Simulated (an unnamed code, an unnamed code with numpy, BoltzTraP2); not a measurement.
# BaAlGeH: Seebeck coefficient, 300 K against p-type doping, fitted and tested on a withheld row

System: BaAlGeH, 1 Ba, 1 Al, 1 Ge and 1 H in the cell, space group P3m1. Cell as run: a = 4.329, b = 4.329, c = 5.092 Å, angles 90.0, 90.0, 120.0°, 4 atoms. From the study “Band extrema and thermoelectric coefficients of BaAlGeH”.

Method: DFT PBEsol, scalar-relativistic, plane waves, PAW (unnamed code). Settings shared by all rows: cutoff 420 eV. Semilocal functionals usually give gaps that are too small, and light masses that are too light along with them. Spin–orbit coupling is left out, which can shift and split bands of the heavier elements.

Boltzmann transport in rigid bands with a constant relaxation time, without phonon drag. Mean of the diagonal.

Results; the value marked ? is withheld:

```tsv
p-type doping (cm⁻³)	Seebeck coefficient, 300 K (μV/K)
1.000e17	701.2
1.000e18	?
3.000e18	408.2
1.000e19	304.8
3.000e19	211.7
1.000e20	119.1
3.000e20	70.3
1.000e21	63.9
```

Choose a law, fit it, and give the withheld Seebeck coefficient, 300 K (p-type doping = 1.000e18 cm⁻³).

**Law.** For a non-degenerate semiconductor the Seebeck coefficient moves by (k/e) ln 10 = 198 μV/K for each decade of carriers, a straight line in log10 n. Only rows with |S| over 200 μV/K (a picked bound, near the onset of degeneracy) and past any maximum of |S| are used. In symbols, S = c0 + c1 log10 n, with Seebeck coefficient, 300 K in μV/K.

**Fit.** Least squares on 4 rows: the means are 18.4885 for log10 n and 406.475 for the value; the sums about the means are Sxx = 3.45453 and Sxy = -683.26. So c1 = Sxy/Sxx = -197.787 and c0 = 406.475 − c1 × 18.4885 = 4063.25.

```tsv
p-type doping (cm⁻³)	log10 n	computed	fit	computed − fit
1.000e17	17	701.2	700.87	0.33
3.000e18	18.477	408.2	408.74	-0.54
1.000e19	19	304.8	305.30	-0.50
3.000e19	19.477	211.7	210.95	0.75
```

The slope is -198 μV/K a decade, 100 % of the non-degenerate 198.

**Prediction.** At p-type doping = 1.000e18 cm⁻³, log10 n = 18, so the law predicts 503.08 μV/K. The computed value is 502.8 μV/K, 0.28 below the prediction (0.1 % of it). The row lies between fitted rows, so this is an interpolation. The miss is smaller than the rms residual of the fit, 0.55.

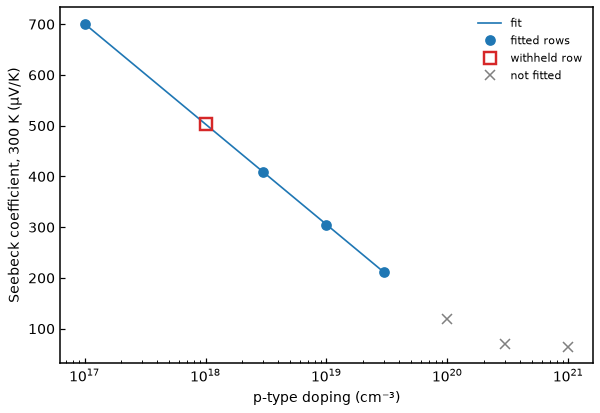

The rows, the fitted law and the withheld row.

Wall times in the study that this comes from, which may hold more runs than are used here (unnamed code, PBEsol, BaAlGeH, 4 atoms, cutoff 420 eV), all on 2 threads of AMD EPYC 9R45 (Zen 5), shared host:

| run | k-mesh | dense mesh | runs | wall time |
| --- | --- | --- | --- | --- |
| SCF | 6×6×4 | – | 1 | 1.5 s |
| cell relaxation | 9×9×6 | – | 2 | 9.6 to 12 s each |
| SCF, dense-mesh levels and bands, from a saved state | 9×9×6 | 18×18×12 | 1 | 11 s |
| SCF and states at listed k-points, from a saved state | 9×9×6 | – | 3 | 2.3 to 7.4 s each |

[Launcher and loader lines and one remark on files are left out of these logs.]

[Logs are printed without paths, hosts, clocks, repeated set-up lines and the standing remarks that a program may print on its own settings, such as how far it seeks lower states.]

[Hosts, paths, dates, database ids (printed as entryN), source tags and the programs' standing remarks are cut or masked in the printed files.]
